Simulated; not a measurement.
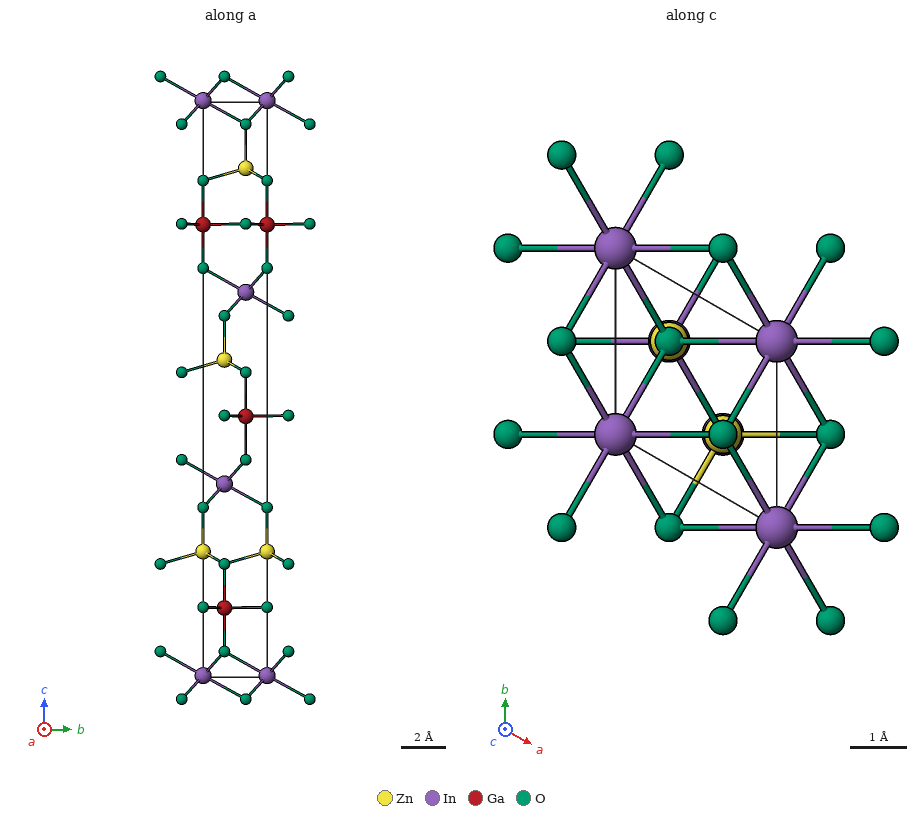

A ball-and-stick rendering, viewed along the a axis and along the c axis. One conventional unit cell is framed, with atoms on its boundary repeated. A few atoms beyond the faces are included.

ZnInGaO4, space group R3m (No. 160), a = 3.36 Å, b = 3.36 Å, c = 26.14 Å, α = 90.00°, β = 90.00°, γ = 120.00°.

The calculation used an electronic-structure code, DFT PBE, scalar-relativistic, plane waves, PAW, with a cutoff energy of 420 eV, k-points about 0.18 Å⁻¹ apart, Gaussian smearing of 0.02 eV, no spin polarisation.

### Is it conducting or gapped at this level?

A semiconductor at this level, with a gap of 1.07 eV on the k-mesh (the true edges may lie between mesh points, so the gap can be somewhat smaller).

### Under what pressure is the structure?

The computed pressure is -0.6 GPa (stretched: it would shrink).

The starting point was a structure listed in the Materials Project. Earlier steps of the study may have refined or changed the cell and positions. It was run through an electronic-structure code as a DFT input.

Run time: the PBE single point behind this (7 atoms in its input) took 50 s on 2 threads of Intel Xeon at 2.7 GHz, with a peak memory of 0.73 GiB. The host was shared, so the time is rough. The program was a development build.
